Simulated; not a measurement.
**CHBO₂: trial inputs and their diagnosis**

Aim: try 3 inputs for CHBO₂ as typed, read how each ends, and find what has to change.

Program: an electronic-structure code, Gaussian basis. Level of theory: the settings change from run to run. These are calculated values, not measurements.

## (1) The molecule

The geometry comes from an earlier relaxation with PBE0-D4 in a triple-zeta def2 set; it is a stationary point.

5 atoms, charge 0, spin multiplicity 1.

Atoms are counted from 1 here; the program's logs count them from 0.

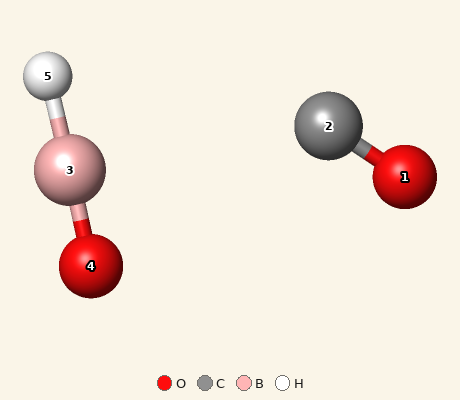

The structure; oxygen red, carbon grey, boron pink, hydrogen white; atoms are numbered from 1 in the order of the file.

Coordinates:

```
O    -1.0399   -1.3001    2.0677
C    -0.8049   -0.3401    1.5357
B     0.6274    0.5295   -1.2078
O     0.8015   -0.6384   -1.4156
H     0.4659    1.6754   -1.0213
```

## (2) Try 1

Input file in.yaml:

```yaml
crystal:
  periodic: [false, false, false]
  atoms:
    - {symbol: O, position_ang: [-1.039910, -1.300134, 2.067731]}
    - {symbol: C, position_ang: [-0.804863, -0.340098, 1.535705]}
    - {symbol: B, position_ang: [0.627374, 0.529511, -1.207809]}
    - {symbol: O, position_ang: [0.801504, -0.638408, -1.415579]}
    - {symbol: H, position_ang: [0.465896, 1.675429, -1.021348]}
basis:
  gaussian: {orbitals: LANL2DZ}
hamiltonian: {xc: {name: PBE-QIDH}}
output: {forces: true}
```

The run is started by

```console
$ dft run in.yaml --threads 2 --pin off --events-out ev --progress --plain --max-ram 4352MiB
```

Output:

```text
Error: <dir> can't be read: No such file or directory (os error 2)
```

Run time: 0.05 s. Hardware: 2 threads of AMD EPYC 7B13, shared host.

**Diagnosis.** Nothing was computed: the input was turned down at the start. It says: «<dir> can't be read: No such file or directory (os error 2)» No basis of that name is known. Fix: name a listed orbital basis.

## (3) Try 2

Input file in.yaml:

```yaml
crystal:
  periodic: [false, false, false]
  atoms:
    - {symbol: O, position_ang: [-1.039910, -1.300134, 2.067731]}
    - {symbol: C, position_ang: [-0.804863, -0.340098, 1.535705]}
    - {symbol: B, position_ang: [0.627374, 0.529511, -1.207809]}
    - {symbol: O, position_ang: [0.801504, -0.638408, -1.415579]}
    - {symbol: H, position_ang: [0.465896, 1.675429, -1.021348]}
basis:
  gaussian: {orbitals: def2-SVPD}
magnetization: {spin_polarized: true, initial_magnetization: 8}
hamiltonian: {xc: {name: HF}}
correlation: {method: ccsd_t}
```

Launched as before.

Output:

```text
Functional definition: HF
  name "HF"
  cite "Fock, Z. Phys. 61, 126 (1930) doi:10.1007/BF01340294"
  parent pbe
  exchange = exact_x
  correlation = 0
924 factors; integrals over basis functions are off by at most 1.3e-3 eV
mean field evaluation 1: about -5747.2289 eV, gradient 3.5e1 eV
mean field evaluation 2: about -5747.3988 eV, gradient 3.6e1 eV
mean field evaluation 4: about -5755.6418 eV, gradient 2.1e1 eV
mean field evaluation 8: about -5764.3928 eV, gradient 1.7e0 eV
mean field evaluation 16: about -5764.5346 eV, gradient 2.1e-1 eV
mean field evaluation 32: about -5764.5382 eV, gradient 8.4e-4 eV
mean field evaluation 64: about -5764.5250 eV, gradient 4.2e-1 eV
mean field evaluation 96: about -5764.5382 eV, gradient 2.4e-6 eV
mean field evaluation 128: about -5764.5705 eV, gradient 4.7e-2 eV
mean field evaluation 160: about -5764.5508 eV, gradient 1.0e-3 eV
mean field evaluation 192: about -5764.5495 eV, gradient 3.2e-1 eV
mean field evaluation 224: about -5762.0767 eV, gradient 5.2e0 eV
mean field evaluation 256: about -5764.5339 eV, gradient 3.0e-1 eV
mean field evaluation 288: about -5764.5508 eV, gradient 4.6e-4 eV
mean field evaluation 320: about -5764.5354 eV, gradient 4.3e-3 eV
mean field evaluation 352: about -5764.5407 eV, gradient 1.4e-1 eV
mean field evaluation 384: about -5764.5416 eV, gradient 5.5e-4 eV
mean field evaluation 416: about -5762.7294 eV, gradient 2.8e-2 eV
mean field evaluation 448: about -5762.6001 eV, gradient 1.1e-3 eV
mean field evaluation 480: about -5762.2371 eV, gradient 1.2e-2 eV
mean field evaluation 512: about -5762.3444 eV, gradient 2.7e0 eV
mean field evaluation 544: about -5762.2674 eV, gradient 7.9e-3 eV
mean field evaluation 576: about -5761.6296 eV, gradient 3.1e-2 eV
mean field evaluation 608: about -5762.7086 eV, gradient 1.6e0 eV
mean field evaluation 640: about -5755.4662 eV, gradient 2.1e1 eV
mean field evaluation 672: about -5764.5730 eV, gradient 1.6e-3 eV
mean field evaluation 704: about -5762.0380 eV, gradient 3.4e0 eV
mean field evaluation 736: about -5762.7652 eV, gradient 1.9e-3 eV
mean field evaluation 768: about -5764.5407 eV, gradient 4.6e-1 eV
mean field evaluation 800: about -5762.2673 eV, gradient 3.3e-2 eV
mean field evaluation 832: about -5762.6125 eV, gradient 1.1e-3 eV
mean field evaluation 864: about -5764.5349 eV, gradient 3.5e-1 eV
mean field evaluation 896: about -5764.5508 eV, gradient 3.2e-2 eV
mean field evaluation 928: about -5762.7295 eV, gradient 2.5e-3 eV
mean field evaluation 960: about -5761.4891 eV, gradient 2.2e0 eV
mean field evaluation 992: about -5763.7662 eV, gradient 6.2e0 eV
mean field evaluation 1024: about -5764.5376 eV, gradient 4.5e-1 eV
mean field evaluation 1056: about -5761.6281 eV, gradient 9.3e-1 eV
mean field evaluation 1088: about -5761.6122 eV, gradient 7.3e-2 eV
mean field evaluation 1120: about -5761.8723 eV, gradient 4.4e0 eV
mean field evaluation 1152: about -5762.4025 eV, gradient 3.8e-1 eV
mean field evaluation 1184: about -5763.1791 eV, gradient 2.1e-1 eV
mean field evaluation 1216: about -5761.2639 eV, gradient 1.0e1 eV
mean field evaluation 1248: about -5764.5413 eV, gradient 8.8e-2 eV
mean field evaluation 1280: about -5764.5354 eV, gradient 3.5e-4 eV
mean field evaluation 1312: about -5764.5730 eV, gradient 5.1e-3 eV
mean field evaluation 1344: about -5762.6122 eV, gradient 7.0e-2 eV
mean field evaluation 1376: about -5762.5778 eV, gradient 1.6e0 eV
mean field evaluation 1408: about -5762.2670 eV, gradient 8.5e-2 eV
mean field evaluation 1440: about -5762.6001 eV, gradient 5.7e-4 eV
mean field evaluation 1472: about -5762.2282 eV, gradient 3.6e-3 eV
mean field evaluation 1504: about -5762.3692 eV, gradient 9.0e-1 eV
mean field -5764.57300386 eV, -211.8441505240 hartree, gradient 1.6e-7 eV, S^2 20.091540; 29 other end points of the search recorded, 0 dependent functions left out
determinant -5764.57300386 eV, -211.8441505240 hartree, with singles and doubles -5775.38080805 eV, -212.2413300023 hartree
determinant -5764.55077581 eV, -211.8433336580 hartree, with singles and doubles -5775.61904684 eV, -212.2500851161 hartree
determinant -5764.54156522 eV, -211.8429951752 hartree, with singles and doubles -5775.61295059 eV, -212.2498610833 hartree
determinant -5764.54122656 eV, -211.8429827297 hartree, with singles and doubles -5775.60866323 eV, -212.2497035255 hartree
determinant -5764.53823263 eV, -211.8428727049 hartree, with singles and doubles -5775.34160313 eV, -212.2398892480 hartree
determinant -5764.53535941 eV, -211.8427671160 hartree, with singles and doubles -5775.59669227 eV, -212.2492636010 hartree
determinant -5763.18629226 eV, -211.7931898125 hartree, with singles and doubles -5774.26829025 eV, -212.2004457272 hartree
determinant -5762.76519470 eV, -211.7777147627 hartree, with singles and doubles -5773.60104286 eV, -212.1759248378 hartree
determinant -5762.72946971 eV, -211.7764018934 hartree, with singles and doubles -5773.55620696 eV, -212.1742771488 hartree
determinant -5762.61253938 eV, -211.7721047830 hartree, with singles and doubles -5773.44705202 eV, -212.1702657789 hartree
determinant -5762.60007763 eV, -211.7716468221 hartree, with singles and doubles -5773.43800179 eV, -212.1699331890 hartree
determinant -5762.40013901 eV, -211.7642992134 hartree, with singles and doubles -5773.64644048 eV, -212.1775931694 hartree
determinant -5762.39718893 eV, -211.7641908001 hartree, with singles and doubles -5773.64835284 eV, -212.1776634475 hartree
determinant -5762.26737667 eV, -211.7594202876 hartree, with singles and doubles -5773.04276492 eV, -212.1554085020 hartree
determinant -5762.26401498 eV, -211.7592967476 hartree, with singles and doubles -5773.04534026 eV, -212.1555031441 hartree
determinant -5762.23715265 eV, -211.7583095752 hartree, with singles and doubles -5773.01246496 eV, -212.1542949990 hartree
determinant -5762.22819464 eV, -211.7579803744 hartree, with singles and doubles -5773.00069943 eV, -212.1538626238 hartree
determinant -5761.62957684 eV, -211.7359815761 hartree, with singles and doubles -5772.63799026 eV, -212.1405333074 hartree
determinant -5761.61294559 eV, -211.7353703888 hartree, with singles and doubles -5772.88371380 eV, -212.1495634809 hartree
determinant -5761.61089119 eV, -211.7352948910 hartree, with singles and doubles -5772.88478235 eV, -212.1496027494 hartree
determinant -5764.57300386 eV, -211.8441505240 hartree, with singles and doubles -5775.45120355 eV, -212.2439169889 hartree
determinant -5764.55077581 eV, -211.8433336580 hartree, with singles and doubles -5775.67711644 eV, -212.2522191347 hartree
determinant -5764.54156522 eV, -211.8429951752 hartree, with singles and doubles -5775.67121311 eV, -212.2520021913 hartree
determinant -5764.54122656 eV, -211.8429827297 hartree, with singles and doubles -5775.66732208 eV, -212.2518591984 hartree
Error: SIGTERM received: run cancelled behind 1525 evaluations of the mean field
```

It took 98 s on 2 threads of AMD EPYC 7B13, shared host.

What is wrong: The run hit its time limit. The spin is set far too high for this molecule. It asks for 8 unpaired electrons; the ground state has 0. Cure: set initial_magnetization back to that of the ground state.

## (4) Try 3

Input file in.yaml:

```yaml
crystal:
  periodic: [false, false, false]
  atoms:
    - {symbol: O, position_ang: [-1.039910, -1.300134, 2.067731]}
    - {symbol: C, position_ang: [-0.804863, -0.340098, 1.535705]}
    - {symbol: B, position_ang: [0.627374, 0.529511, -1.207809]}
    - {symbol: O, position_ang: [0.801504, -0.638408, -1.415579]}
    - {symbol: H, position_ang: [0.465896, 1.675429, -1.021348]}
basis:
  gaussian: {orbitals: def2-TZVP, fitting: {mean_field: cc-pVTZ-jkfit}}
total_charge: 3
magnetization: {spin_polarized: true, initial_magnetization: 1}
hamiltonian: {xc: {name: B2GP-PLYP}}
```

Same command.

Output, shortened:

```text
Functional definition: B2GP-PLYP
  name "B2GP-PLYP"
  cite "Karton, Tarnopolsky, Lamère, Schatz & Martin, J. Phys. Chem. A 112, 12868 (2008) doi:10.1021/jp801805p"
  cite "Becke, Phys. Rev. A 38, 3098 (1988) doi:10.1103/PhysRevA.38.3098"
  cite "Lee, Yang & Parr, Phys. Rev. B 37, 785 (1988) doi:10.1103/PhysRevB.37.785"
[...]
346 factors; integrals over basis functions are off by at most 7.1e-1 eV
[...]
mean field -5754.63217791 eV, -211.4788319085 hartree, gradient 3.7e-6 eV, S^2 1.824692; 6 other end points of the search recorded, 0 dependent functions left out
4 core orbitals not correlated: weight in the atoms' cores, before any rotation towards them, 1.000 or more for the frozen orbitals, at most 0.000 for the correlated occupied ones
reference -5754.63226467 eV, -211.4788350968 hartree; 9, 8 occupied and 117, 118 virtual orbitals, 346 factors
second order -16.38176286 eV of doubles, -0.00000000 eV of singles
Total energy: -5760.52969930 eV, -211.6955618220 hartree
```

Wall time 11 s (2 threads of AMD EPYC 7B13, shared host).

**Diagnosis.** It ended without an error, which proves nothing about the input. The charge is far from anything that the molecule holds. It asks for charge +3; the species has 0. Its energy belongs to another ion. To mend it, type the charge that the molecule really has.

## (5) How the tries ended

```tsv
try	level	ended	cause	time
1	PBE-QIDH/LANL2DZ	refused	no basis of that name is known	0.05 s
2	CCSD(T)/def2-SVPD	timeout	the spin is set far too high for this molecule	98 s
3	B2GP-PLYP/def2-TZVP	converged	the charge is far from anything that the molecule holds	11 s
```

In words: 1 refused, 1 timeout, 1 converged. A refusal costs next to no computing time. The dangerous case is the input that converges on a wrong geometry, charge, spin, basis or grid: often only a look at the input shows it.
